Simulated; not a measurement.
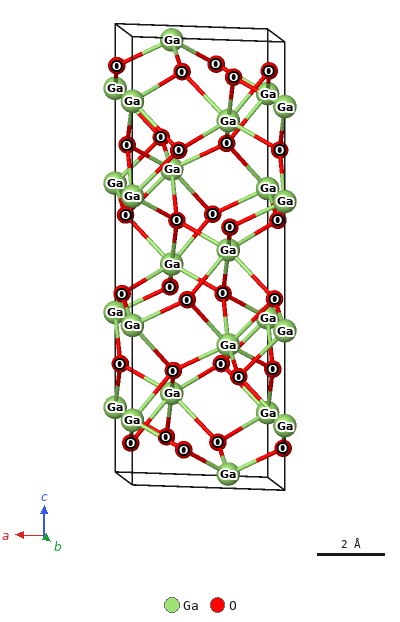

The structure (ball-and-stick view of the cell 3 times as large as that of the calculation, set on its symmetry axes, seen at an oblique angle). An atom can appear more than once, as a periodic image.

**Run report: Ga₂O₃, single-point calculation**

The run: single-point calculation of Ga₂O₃ (10 atoms in the cell). Method and program: DFT PBE, scalar-relativistic, plane waves, PAW, no spin polarisation.

The structure derives from an entry of the Crystallography Open Database.

Input file:
```yaml
crystal:
  lattice:
    - [2.5287807476, 1.4599922454, 4.5409452388]
    - [-2.5287807476, 1.4599922454, 4.5409452388]
    - [0.0, -2.9199844907, 4.5409452388]
  atoms:
    - { symbol: Ga, position: [0.3558404579, 0.3558404579, 0.3558404579] }
    - { symbol: Ga, position: [0.1441595421, 0.1441595421, 0.1441595421] }
    - { symbol: Ga, position: [0.6441595421, 0.6441595421, 0.6441595421] }
    - { symbol: Ga, position: [0.8558404579, 0.8558404579, 0.8558404579] }
    - { symbol: O, position: [0.5531316577, 0.9468683423, 0.25] }
    - { symbol: O, position: [0.25, 0.5531316577, 0.9468683423] }
    - { symbol: O, position: [0.9468683423, 0.25, 0.5531316577] }
    - { symbol: O, position: [0.4468683423, 0.0531316577, 0.75] }
    - { symbol: O, position: [0.75, 0.4468683423, 0.0531316577] }
    - { symbol: O, position: [0.0531316577, 0.75, 0.4468683423] }
basis:
  ecutwfc: 420
  xc_grid: 2
kpoints:
  mp_grid: { grid: [9, 9, 9] }
  band_path: { path: [VBM, CBM], npoints: 2 }
hamiltonian:
  xc: pbe
scf:
  occupations: { method: gaussian, width: 0.01 }
output:
  forces: true
  stress: true
  eigenvalues: true
```

Hardware: 8 threads of Arm Neoverse V1, 24 GiB of memory available, shared host.

Run as:
```bash
dft run input.yaml --threads 8 --pin off --max-ram 22528MiB --backend cpu --events-out ev --progress --plain --runs-dir out
```

Output:
```
Engine: dft, aarch64-unknown-linux-gnu
Pseudopotentials: kind: paw
Pseudopotential: Ga, paw, valence charge 13, recommended cutoff 420 eV (normal), Ga.paw
Pseudopotential: O, paw, valence charge 6, recommended cutoff 420 eV (normal), O.paw
Functional definition: PBE
  parameter kappa = 0.804
  parameter beta = 0.06672455060314922
  exchange = pbe_x(kappa = kappa, mu = beta*pi^2/3)
  correlation = pbe_c(beta = beta)
Crystal: 10 atoms, lattice volume = 100.591 Å³
Basis set: ecut = 420 eV, 1929 PW (Γ), exchange–correlation on 80×80×80 points (8 copies of the dense FFT grid, shifted against one another)
Bands: 54, of which v1, the nominal top of the filled ones, is band 44 counted from 1 (43 counted from 0)
Symmetry: 12 space group operations
Space group: R-3c (ITA 167), of the structure as read, at distance tolerance 4.7e-5 Å
k-points: 85 of 729
Non-local potential: Ga, projectors of the file, l = 0: 2, l = 1: 2, l = 2: 3, l = 3: 1
Non-local potential: O, projectors of the file, l = 0: 2, l = 1: 2, l = 2: 1
PAW form: soft (Blöchl's): semilocal exchange-correlation on the pseudo side does not see the compensation charge
PAW one-centre angular grid: Ga, 590 points (default); XC on 64 Gauss nodes
PAW one-centre angular grid: O, 110 points (default); XC on 64 Gauss nodes
Initial density: superposition of atomic densities (neutral atoms: chi_scale 0, normalization atom), corrected by the library's trained network
Initial wavefunctions: pseudopotential atomic-orbital guess
Functional: x = pbe(κ = 0.804, μ = 0.2195149727645171), c = pbe(β = 0.06672455060314922)
SCF iter   1: F=—  HF=-18539.813496 eV  |F-HF|=—  |Δ(HF+E_count)|=         —  Δρ=1.06e-3  dr2=2.82e-4  ethr=1.77e-3  ⟨swp⟩=6.2  Hψ=16732  notcnv=0  defer=8
preconditioner: auto → Resta (q_TF=auto, 2.668 Å⁻¹)  ε∞=4.8  [insulator: Δε(μ)=2.411 eV  Ē_g=17.813 eV  σ=0.010 eV  W_gap=1.00  n_scr=26 (ndim 8)  ℏωp=34.7 eV  f_vac=0.017  D(μ)=0.00/eV (n_scr^D=0)  ε∞_Penn≈4.8]
SCF iter   2: F=—  HF=-18539.813839 eV  |F-HF|=—  |Δ(HF+E_count)|=   3.43e-4  Δρ=5.81e-4  dr2=7.60e-5  ethr=3.20e-7  ⟨swp⟩=2.7  Hψ=10238  notcnv=0  defer=387
SCF iter   3: F=—  HF=-18539.814268 eV  |F-HF|=—  |Δ(HF+E_count)|=   4.29e-4  Δρ=1.81e-4  dr2=1.53e-5  ethr=8.64e-8  ⟨swp⟩=2.0  Hψ=8306  notcnv=0  defer=387
SCF iter   4: F=—  HF=-18539.814278 eV  |F-HF|=—  |Δ(HF+E_count)|=   9.48e-6  Δρ=4.59e-5  dr2=1.04e-6  ethr=1.74e-8  ⟨swp⟩=2.0  Hψ=7427  notcnv=0  defer=387
SCF iter   5: F=—  HF=-18539.814281 eV  |F-HF|=—  |Δ(HF+E_count)|=   2.84e-6  Δρ=1.32e-5  dr2=1.17e-7  ethr=1.18e-9  ⟨swp⟩=2.0  Hψ=7927  notcnv=0  defer=387
SCF iter   6: F=-18539.814281 eV  HF=-18539.814281 eV  |F-HF|=2.64e-9  |Δ(HF+E_count)|=   3.58e-7  Δρ=5.09e-6  dr2=2.17e-8  ethr=1.14e-10  ⟨swp⟩=9.0  Hψ=19981  notcnv=0
SCF 1 converged in 6 iterations: F = -18539.814281 eV  dr2 = 2.17e-8
  greatest PAW one-centre occupation: 0.998 electrons in one spin orbital (limit 2), on the Ga atom at site 2 (counted from 0), in its partial waves of l = 2
NSCF: frozen V_eff on 32 k-points
NSCF: frozen V_eff on 32 k-points
NSCF: frozen V_eff on 32 k-points
NSCF: frozen V_eff on 18 k-points
NSCF: frozen V_eff on 10 k-points
NSCF: frozen V_eff on 10 k-points
NSCF: frozen V_eff on 10 k-points
NSCF: frozen V_eff on 10 k-points
NSCF: frozen V_eff on 3 k-points
NSCF: frozen V_eff on 3 k-points
SCF converged after 6 iterations
Free energy (F): -18539.814281 eV
Harris-Foulkes:  -18539.814281 eV  (|F-HF|=2.64e-9)
Internal energy: -18539.814281 eV  (E = F + TS)
E sigma→0 (E₀):  -18539.814281 eV
Fermi energy:    9.790676 eV
--- Per-component energies (eV) ---
  E_band       = -38.827972
  E_kinetic    = 1517.076888
  E_local      = -8663.623489  (includes V_loc(G=0)·N_el)
  E_nonlocal   = 2022.691364
  E_hartree    = 3902.274278
  E_xc         = -711.188557
  E_vxc        = -788.852010  (∫ρ·V_xc dr)
  E_paw        = -8946.013957  (= ΣΔE_a)
  E_vpaw       = -1930.672584  (= ΣTr[D̂ρ^β])
  E_aug_tail   = 0.014256  (compensation charges beyond the density's cutoff)
  E_ewald      = -7661.045064
  E_smearing   = -0.000000  (= −TS)
  E_closure    = -0.000000  (closes the sum)
  Σ components = -18539.814281   (vs F -18539.814281, Δ=0.00e0)
--- Forces (eV/Å), atoms counted from 1 ---
  atom   1  Ga     0.00000000     0.00000000     0.00031889
  atom   2  Ga     0.00000000    -0.00000000    -0.00031889
  atom   3  Ga    -0.00000000    -0.00000000    -0.00031889
  atom   4  Ga    -0.00000000     0.00000000     0.00031889
  atom   5  O     -0.00013477     0.00000000     0.00000000
  atom   6  O      0.00006738    -0.00011671     0.00000000
  atom   7  O      0.00006738     0.00011671    -0.00000000
  atom   8  O      0.00013477    -0.00000000    -0.00000000
  atom   9  O     -0.00006738     0.00011671    -0.00000000
  atom  10  O     -0.00006738    -0.00011671     0.00000000
  max |Σ_I F_I| component: 1.39e-17 eV/Å
--- Stress (GPa, compression-positive) ---
        0.021548       0.000000      -0.000000
        0.000000       0.021548      -0.000000
       -0.000000      -0.000000       0.019897
  P = ⅓ Tr σ = 0.0210 GPa (0.210 kbar)
--- Band table (eV; the first three rows and the last of 85) ---
  k-point 0: bands = ["-10.0741", "-8.2344", "-8.2344", "-8.1990", "-8.1839", "-8.1839", "-4.1440", "-4.1440", "-4.0646", "-4.0646", "-4.0034", "-3.9685", "-3.9304", "-3.9304", "-3.9005", "-3.9005", "-3.8574", "-3.8574", "-3.7886", "-3.7883", "-3.7883", "-3.7873", "-3.5602", "-3.5602", "-3.0044", "-3.0044", "1.5902", "2.2725", "3.5558", "3.5558", "4.5437", "4.7402", "5.1727", "5.1727", "5.4744", "7.6020", "7.6020", "8.0846", "8.0846", "8.2796", "8.2796", "8.2869", "8.3646", "8.3646", "10.9984", "14.9155", "15.1682", "17.1141", "18.4528", "18.4597", "18.4597", "19.3055", "19.5015", "19.5015"]
  k-point 1: bands = ["-10.0214", "-8.2771", "-8.2361", "-8.2358", "-8.1897", "-8.1705", "-4.1374", "-4.1367", "-4.0632", "-4.0606", "-4.0034", "-3.9709", "-3.9276", "-3.9268", "-3.9048", "-3.9012", "-3.8634", "-3.8592", "-3.7952", "-3.7902", "-3.7874", "-3.7619", "-3.5746", "-3.5591", "-3.0529", "-3.0186", "1.6602", "2.2443", "3.3419", "3.7898", "4.3302", "5.0243", "5.0729", "5.4959", "5.7946", "7.2247", "7.5739", "7.8830", "8.0263", "8.0767", "8.1250", "8.2340", "8.4189", "8.4724", "11.4393", "14.8682", "15.3310", "16.9498", "17.8163", "18.4441", "18.9865", "19.0475", "19.7031", "19.9445"]
  k-point 2: bands = ["-9.8679", "-8.4415", "-8.2548", "-8.2443", "-8.2008", "-8.1751", "-4.1207", "-4.1161", "-4.0560", "-4.0545", "-4.0026", "-3.9724", "-3.9246", "-3.9223", "-3.9131", "-3.9108", "-3.8700", "-3.8619", "-3.8112", "-3.7934", "-3.7855", "-3.6929", "-3.6147", "-3.5520", "-3.1705", "-3.0670", "1.8599", "2.2647", "2.9722", "4.1596", "4.3058", "5.0346", "5.6218", "6.0350", "6.3037", "6.4756", "7.3069", "7.3428", "7.7371", "7.9841", "8.0333", "8.0896", "8.4208", "8.5532", "12.3503", "14.7740", "15.5714", "16.5352", "17.3728", "18.0913", "19.1938", "19.5256", "20.1163", "20.1290"]
  k-point 84: bands = ["-9.2702", "-9.1693", "-8.2591", "-8.2296", "-8.2182", "-8.1939", "-4.0873", "-4.0793", "-4.0595", "-4.0507", "-4.0502", "-4.0404", "-3.9505", "-3.9463", "-3.9434", "-3.9341", "-3.8129", "-3.8111", "-3.8034", "-3.7925", "-3.7373", "-3.7300", "-3.5287", "-3.5064", "-3.2396", "-3.2057", "2.5822", "2.6348", "3.9979", "4.1882", "4.6419", "5.0234", "5.0574", "5.1932", "6.1979", "6.2808", "6.8546", "6.9847", "7.4236", "7.5709", "8.1439", "8.1519", "8.2698", "8.2846", "14.1282", "14.3243", "15.9921", "16.1765", "17.6448", "17.7939", "19.2332", "19.3376", "20.3298", "20.4286"]
```

Summary:

| quantity | value |
| --- | --- |
| outcome | converged |
| space group (tolerance 0.01 Å) | R-3c (167) |
| electrons treated | 88 |
| free energy | −18539.8143 eV |
| Fermi energy | 9.791 eV |
| gap on the k-point mesh | 2.42 eV |
| gap on the band path | 2.40 eV |
| pressure | 0.02 GPa |
| largest force (length of the vector) | under 0.001 eV/Å |
| wall time | 7.6 s (CPU time 56 s) |
| peak memory | 0.77 GiB |
